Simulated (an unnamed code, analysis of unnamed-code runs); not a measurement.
**K2S(111): segregation of Br_S**

Question: does neutral Br_S prefer the (111) surface of K2S or the inside, and by how much? The same defect is put at one site in each of several layers from the top towards the middle of one slab. Model: a cell of 36 host atoms with 1 S taken out and 1 Br put in.

Calculated with the unnamed code; plane-wave PAW DFT, PBE; a slab with vacuum, neutral defects.

**1. The structure**

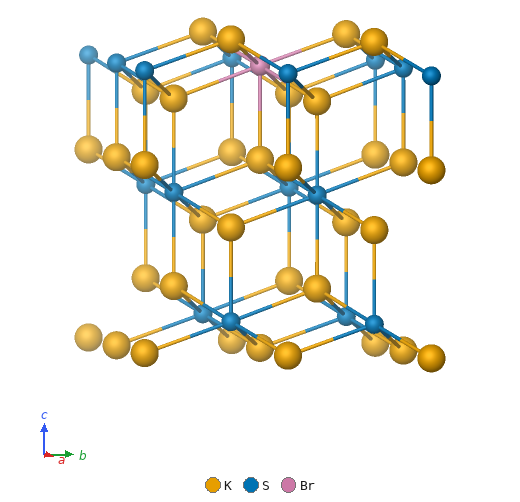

The cell as given, from the side, with the c axis up (potassium orange, sulfur blue, bromine pink). Bonds to atoms that aren't drawn are left out. Some periodic images of atoms are drawn too.

The cell holds 36 atoms: 24 K, 11 S and 1 Br. Its edges and angles: a = 10.485 Å, b = 10.485 Å, c = 24.000 Å, α = 90.0°, β = 90.0°, γ = 60.0°. It derives from K2S (space group Fm-3m), repeated 2×2×1. Vacuum lies along c. Nearest the centre at fractional (0.501, 0.499, 0.681): Br34 at 0.00 Å, K12 at 3.20 Å, K21 at 3.21 Å, K3 at 3.21 Å, K14 at 3.22 Å, K32 at 3.23 Å, K23 at 3.23 Å, K29 at 3.26 Å.

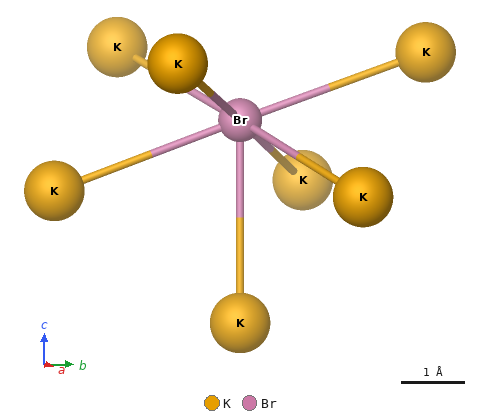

The atoms within 5 Å of the centre.

Coordinates:

```xyz
36
Lattice="10.4848 0.0000 0.0000 5.2424 9.0801 0.0000 0.0000 0.0000 24.0000" Properties=species:S:1:pos:R:3
K     2.6236    1.5059    8.7629
K     0.0043   -0.0060   13.0918
K     5.2432    3.0219   17.3996
K     5.2471    3.0218   10.9040
K     2.6248    1.5064   15.2347
K    -0.0002   -0.0042    6.5938
S     0.0035   -0.0048   16.3520
S     5.2454    3.0213    7.6524
S     2.6252    1.5104   11.9995
K     5.2455    6.0497    8.7589
K     2.6259    4.5368   13.0895
K     7.8681    7.5602   17.4057
K     7.8677    7.5621   10.9044
K     5.2465    6.0487   15.2348
K     2.6241    4.5324    6.5957
S     2.6236    4.5354   16.3418
S     7.8660    7.5625    7.6482
S     5.2461    6.0507   11.9978
K     7.8675    1.5086    8.7608
K     5.2477   -0.0041   13.0937
K    10.4884    3.0243   17.4033
K    10.4897    3.0215   10.9073
K     7.8685    1.5049   15.2401
K     5.2435   -0.0057    6.5946
S     5.2460   -0.0055   16.3466
S    10.4887    3.0207    7.6504
S     7.8690    1.5097   11.9999
K    10.4886    6.0470    8.7622
K     7.8663    4.5347   13.0919
K    13.1096    7.5580   17.4047
K    13.1092    7.5633   10.9040
K    10.4881    6.0475   15.2319
K     7.8676    4.5364    6.5974
Br    7.8664    4.5354   16.3471
S    13.1079    7.5619    7.6507
S    10.4871    6.0506   11.9962
```

The cell's shortest repeat is 10.5 Å.

**2. The clean slab**

The slab is cut stoichiometric, symmetric and without a dipole, at the in-plane lattice of the database's bulk structure, and all its atoms relax. Miller indices refer to pymatgen's conventional standard cell, whose axes can be ordered otherwise than in the space-group symbol.

File slab/input.yaml:

```yaml
crystal:
  lattice:
    - [5.242404, 0.0, 0.0]
    - [2.621202, 4.540055, 0.0]
    - [0.0, 0.0, 24.0]
  atoms:
    - { symbol: K, position: [0.3333333, 0.3333333, 0.3662373] }
    - { symbol: K, position: [0.0, 0.0, 0.5445876] }
    - { symbol: K, position: [0.6666667, 0.6666667, 0.7229378] }
    - { symbol: K, position: [0.6666667, 0.6666667, 0.4554124] }
    - { symbol: K, position: [0.3333333, 0.3333333, 0.6337627] }
    - { symbol: K, position: [0.0, 0.0, 0.2770622] }
    - { symbol: S, position: [0.0, 0.0, 0.6783502] }
    - { symbol: S, position: [0.6666667, 0.6666667, 0.3216498] }
    - { symbol: S, position: [0.3333333, 0.3333333, 0.5] }
basis:
  ecutwfc: 420
  xc_grid: 2
hamiltonian:
  xc: pbe
kpoints:
  mp_grid: { grid: [4, 4, 1] }
scf:
  occupations: { method: fermi_dirac, width: 0.01 }
  max_iter: 100
relax:
  f_tol: 0.01
  max_steps: 100
  random_displacement: { amplitude: 0.03, seed: 2801 }
output:
  forces: true
  eigenvalues: true
```

Launch:

```sh
$ dft run input.yaml --threads 8 --pin off --max-ram 18841MiB --backend cpu --events-out ev --progress --plain --runs-dir out
```

Numbers of over 12 decimals in the logs are rounded to 6 here.

The log of the run:

```text
[... repeated set-up lines and file paths are left out, and long positions are rounded to six places ...]
The last accepted step is kept in <dir> (removed where the run ends without a failure and the disk answers)
Engine: dft, aarch64-unknown-linux-gnu
Pseudopotentials: kind: paw
Pseudopotential: K, paw, valence charge 9, recommended cutoff 420 eV (normal), K.paw
Pseudopotential: S, paw, valence charge 6, recommended cutoff 420 eV (normal), S.paw
Functional definition: PBE
  parameter kappa = 0.804
  parameter beta = 0.066725
  exchange = pbe_x(kappa = kappa, mu = beta*pi^2/3)
  correlation = pbe_c(beta = beta)
Crystal: 9 atoms, lattice volume = 571.219 Å³
Basis set: ecut = 420 eV, 11151 PW (Γ), exchange–correlation on 72×72×324 points (8 copies of the dense FFT grid, shifted against one another)
Bands: 45, of which v1, the nominal top of the filled ones, is band 36 counted from 1 (35 counted from 0)
Symmetry: 1 space group operations
k-points: 10 of 16 (time reversal used)
Non-local potential: K, projectors of the file, l = 0: 3, l = 1: 2, l = 2: 2
Non-local potential: S, projectors of the file, l = 0: 2, l = 1: 2, l = 2: 2
PAW form: soft (Blöchl's): semilocal exchange-correlation on the pseudo side does not see the compensation charge
PAW one-centre angular grid: K, 110 points (default); XC on 64 Gauss nodes
PAW one-centre angular grid: S, 110 points (default); XC on 64 Gauss nodes
Initial density: superposition of atomic densities (neutral atoms: chi_scale 0, normalization atom), corrected by the library's trained network
Initial wavefunctions: pseudopotential atomic-orbital guess
Functional: x = pbe(κ = 0.804, μ = 0.219515), c = pbe(β = 0.066725)
SCF iter   1: F=—  HF=-11942.054761 eV  |F-HF|=—  |Δ(HF+E_count)|=         —  Δρ=5.51e-4  dr2=1.74e-2  ethr=1.77e-3  ⟨swp⟩=12.3  Hψ=2320  notcnv=0  defer=1
preconditioner: auto → Resta (q_TF=auto, 1.932 Å⁻¹)  ε∞=1.9  [insulator: Δε(μ)=2.042 eV  Ē_g=12.997 eV  σ=0.010 eV  W_gap=1.00  n_scr=80 (ndim 8)  ℏωp=12.0 eV  f_vac=0.480  D(μ)=0.00/eV (n_scr^D=0)  ε∞_Penn≈1.9  vacuum switching on, ρ_ref=1.2e-2 e/Å³]
SCF iter   2: F=—  HF=-11942.055405 eV  |F-HF|=—  |Δ(HF+E_count)|=   6.44e-4  Δρ=3.58e-4  dr2=1.80e-3  ethr=2.42e-5  ⟨swp⟩=3.3  Hψ=940  notcnv=0  defer=40
SCF iter   3: F=—  HF=-11942.056490 eV  |F-HF|=—  |Δ(HF+E_count)|=   1.09e-3  Δρ=1.31e-4  dr2=3.19e-4  ethr=2.50e-6  ⟨swp⟩=3.0  Hψ=581  notcnv=0  defer=40
SCF iter   4: F=—  HF=-11942.056812 eV  |F-HF|=—  |Δ(HF+E_count)|=   3.22e-4  Δρ=6.15e-5  dr2=6.95e-5  ethr=4.43e-7  ⟨swp⟩=3.0  Hψ=602  notcnv=0  defer=40
SCF iter   5: F=—  HF=-11942.056864 eV  |F-HF|=—  |Δ(HF+E_count)|=   5.22e-5  Δρ=1.66e-5  dr2=3.69e-6  ethr=9.66e-8  ⟨swp⟩=2.4  Hψ=592  notcnv=0  defer=40
[...]
SCF 1 converged in 8 iterations: F = -11942.056870 eV  dr2 = 1.04e-9
[...]
relax step   1: F+E_penalty+E_count = -11942.05686955 eV  Δ(F+E_penalty+E_count) = +0.000e0 eV  max|allowed force component| = 1.727e-1 eV/Å  Δτ_max = 0.0000 Å  (8 SCF iters, dr2 threshold 2.50e-6 eV, accepted)
[...]
relax step   2: F+E_penalty+E_count = -11942.07058362 eV  Δ(F+E_penalty+E_count) = -1.371e-2 eV  max|allowed force component| = 2.745e-2 eV/Å  Δτ_max = 0.0745 Å  (6 SCF iters, dr2 threshold 1.86e-6 eV, accepted)
[...]
relax step   4: F+E_penalty+E_count = -11942.07184112 eV  Δ(F+E_penalty+E_count) = -1.452e-4 eV  max|allowed force component| = 1.558e-3 eV/Å  Δτ_max = 0.0124 Å  (5 SCF iters, accepted)
SCF converged after 5 iterations
Free energy (F): -11942.071841 eV
Harris-Foulkes:  -11942.071841 eV  (|F-HF|=1.17e-8)
Internal energy: -11942.071841 eV  (E = F + TS)
E sigma→0 (E₀):  -11942.071841 eV
Fermi energy:    0.963348 eV
--- Per-component energies (eV) ---
  E_band       = -885.008989
  E_kinetic    = 1844.725293
  E_local      = -21529.868645  (includes V_loc(G=0)·N_el)
  E_nonlocal   = 160.946730
  E_hartree    = 10040.729681
  E_xc         = -1104.415409
  E_vxc        = -1254.248840  (∫ρ·V_xc dr)
  E_paw        = -6491.828752  (= ΣΔE_a)
  E_vpaw       = -188.029343  (= ΣTr[D̂ρ^β])
  E_aug_tail   = -0.000014  (compensation charges beyond the density's cutoff)
  E_ewald      = 5137.639275
  E_smearing   = -0.000000  (= −TS)
  E_closure    = 0.000000  (closes the sum)
  Σ components = -11942.071841   (vs F -11942.071841, Δ=0.00e0)
--- Forces (eV/Å), atoms counted from 1 ---
  atom   1  K      0.00006996     0.00015431     0.00018427
  atom   2  K      0.00011950     0.00011096    -0.00007933
  atom   3  K     -0.00109873     0.00155960    -0.00035300
  atom   4  K      0.00000100    -0.00027940    -0.00021049
  atom   5  K      0.00020845     0.00004188     0.00004976
  atom   6  K      0.00021298     0.00055700    -0.00022683
  atom   7  S      0.00051148    -0.00103252     0.00009540
  atom   8  S     -0.00035511    -0.00104010    -0.00007791
  atom   9  S      0.00033443    -0.00005970     0.00059626
  max |Σ_I F_I| component: 2.19e-5 eV/Å
--- Band table (eV; the first three rows and the last of 10) ---
  k-point 0: bands = ["-29.8066", "-29.8060", "-29.3510", "-29.3348", [... 37 left out ...] "4.8182", "4.8304", "5.3980", "5.3988"]
  k-point 1: bands = ["-29.8059", "-29.8053", "-29.3428", "-29.3316", [... 37 left out ...] "4.6069", "4.8793", "5.1654", "5.3133"]
  [... further k-points left out ...]
--- Relaxed structure (4 steps of the walk, 4 accepted, 0 SCFs on fresh bases) ---
  F+E_penalty+E_count = -11942.07184112 eV   max|allowed force component| = 1.558e-3 eV/Å
  atoms:
    - { symbol: K, position: [0.334343, 0.332483, 0.365067] }
    - { symbol: K, position: [0.001146, -0.001129, 0.545515] }
    - { symbol: K, position: [0.668375, 0.665038, 0.725154] }
    - { symbol: K, position: [0.667720, 0.665692, 0.454368] }
    - { symbol: K, position: [0.334722, 0.331971, 0.634809] }
    - { symbol: K, position: [0.001007, -0.000866, 0.274751] }
    - { symbol: S, position: [0.001429, -0.001370, 0.681091] }
    - { symbol: S, position: [0.667651, 0.665921, 0.318795] }
    - { symbol: S, position: [0.334408, 0.332282, 0.499933] }
```

Elapsed: 12 s, on 8 threads of Arm Neoverse V1, shared host; peak memory 1.2 GiB; 93 s of CPU time.

Relaxation path:

```tsv
step	energy less that of the first step (eV)	largest force component (eV/Å)
1	0.0000	0.1727
2	-0.0137	0.0274
3	-0.0148	0.0099
4	-0.0150	0.0016
```

The atoms that moved most (Å, from the sites as typed, ahead of the random displacement, the mean shift of all atoms taken out):

```tsv
atom	dx	dy	dz	length
S7	0.001	-0.001	0.067	0.067
S8	0.000	0.002	-0.067	0.067
K3	0.001	-0.002	0.055	0.055
K6	0.000	0.001	-0.054	0.054
K1	0.000	0.001	-0.027	0.027
K5	0.000	-0.001	0.026	0.027
K4	0.000	0.001	-0.024	0.024
K2	0.000	0.000	0.024	0.024
```

With the common shift taken out, atoms move by up to 0.07 Å from the bulk-cut sites, and by up to 0.07 Å along the normal.

On a dense mesh the slab's energy differs by under 1 meV an atom, so the sampling is kept; the layers are compared at one sampling, where most of this error should cancel, which was not tested.

**3. Does the supercell reconstruct?**

The clean supercell is relaxed from displaced atoms, since a reconstruction that only the larger cell allows would otherwise be counted to the defect.

File pristine.relax/input.yaml:

```yaml
crystal:
  lattice:
    - [10.484808, 0.0, 0.0]
    - [5.242404, 9.08011, 0.0]
    - [0.0, 0.0, 24.0]
  atoms:
    - { symbol: K, position: [0.16717147, 0.16624127, 0.36506654] }
    - { symbol: K, position: [0.0005728, -0.00056469, 0.5455155] }
    - { symbol: K, position: [0.33418739, 0.33251897, 0.72515449] }
    - { symbol: K, position: [0.33385982, 0.33284596, 0.45436753] }
[... 26 atom lines left out ...]
    - { symbol: K, position: [0.83385982, 0.83284596, 0.45436753] }
    - { symbol: K, position: [0.66736115, 0.66598533, 0.63480938] }
    - { symbol: K, position: [0.50050339, 0.49956694, 0.274751] }
    - { symbol: S, position: [0.5007144, 0.49931483, 0.68109056] }
    - { symbol: S, position: [0.83382557, 0.83296052, 0.31879507] }
    - { symbol: S, position: [0.66720405, 0.66614099, 0.49993342] }
basis:
  ecutwfc: 420
  xc_grid: 2
hamiltonian:
  xc: pbe
kpoints:
  mp_grid: { grid: [2, 2, 1] }
scf:
  occupations: { method: fermi_dirac, width: 0.01 }
  max_iter: 80
output:
  forces: true
relax:
  f_tol: 0.015
  max_steps: 80
  random_displacement: { amplitude: 0.05, seed: 2810 }
```

The log of the run:

```text
[...]
Crystal: 36 atoms, lattice volume = 2284.877 Å³
Basis set: ecut = 420 eV, 44739 PW (Γ), exchange–correlation on 144×144×324 points (8 copies of the dense FFT grid, shifted against one another)
Bands: 180, of which v1, the nominal top of the filled ones, is band 144 counted from 1 (143 counted from 0)
Symmetry: 1 space group operations
k-points: 4
[...]
SCF iter   1: F=—  HF=-47768.183365 eV  |F-HF|=—  |Δ(HF+E_count)|=         —  Δρ=5.61e-4  dr2=5.87e-2  ethr=1.77e-3  ⟨swp⟩=7.8  Hψ=3063  notcnv=0  defer=43
[...]
SCF iter   6: F=-47768.195223 eV  HF=-47768.195222 eV  |F-HF|=4.47e-7  |Δ(HF+E_count)|=   1.87e-5  Δρ=3.39e-6  dr2=3.86e-7  ethr=1.95e-9  ⟨swp⟩=4.0  Hψ=2032  notcnv=0
SCF 1 converged in 6 iterations: F = -47768.195223 eV  dr2 = 3.86e-7
[...]
- { symbol: S, position: [0.000381, 2.831513616208599e-5, 0.681310] }
    - { symbol: S, position: [0.333696, 0.333302, 0.318824] }
    - { symbol: S, position: [0.166992, 0.166897, 0.499954] }
    - { symbol: K, position: [0.166940, 0.666820, 0.364932] }
    - { symbol: K, position: [0.000408, 0.500206, 0.545372] }
[...]
- { symbol: S, position: [0.000266, 0.500044, 0.680884] }
    - { symbol: S, position: [0.333569, 0.833426, 0.318651] }
    - { symbol: S, position: [0.166949, 0.666926, 0.499882] }
[...]
- { symbol: S, position: [0.500420, -4.197390671715163e-5, 0.681084] }
    - { symbol: S, position: [0.833812, 0.333234, 0.318743] }
    - { symbol: S, position: [0.667163, 0.166823, 0.499970] }
[...]
- { symbol: K, position: [0.833931, 0.832932, 0.725173] }
    - { symbol: K, position: [0.833605, 0.833508, 0.454308] }
    - { symbol: K, position: [0.667082, 0.666580, 0.634636] }
    - { symbol: K, position: [0.500361, 0.500158, 0.274867] }
    - { symbol: S, position: [0.500303, 0.500044, 0.681105] }
    - { symbol: S, position: [0.833558, 0.833360, 0.318756] }
    - { symbol: S, position: [0.666815, 0.666918, 0.499816] }
[key lines of the parts left out:]
SCF converged after 3 iterations
Free energy (F): -47768.287217 eV
Fermi energy:    0.962936 eV
```

The job ended after 44 s (8 threads; peak memory 7 GiB; 5.8 min of CPU time).

Atoms end at most 0.01 Å from the small cell's positions, so the small cell's structure is at least a local minimum.

(Continued in part 2 of 3.)

[Logs are printed without paths, hosts, clocks, repeated set-up lines and the standing remarks that a program may print on its own settings, such as how far it seeks lower states.]

[Hosts, paths, dates, database ids (printed as entryN), source tags and the programs' standing remarks are cut or masked in the printed files.]

[Maps of the electrostatic potential energy from the unnamed code leave out the sawtooth potential of an applied field or a dipole correction, so their vacuum need not be flat.]
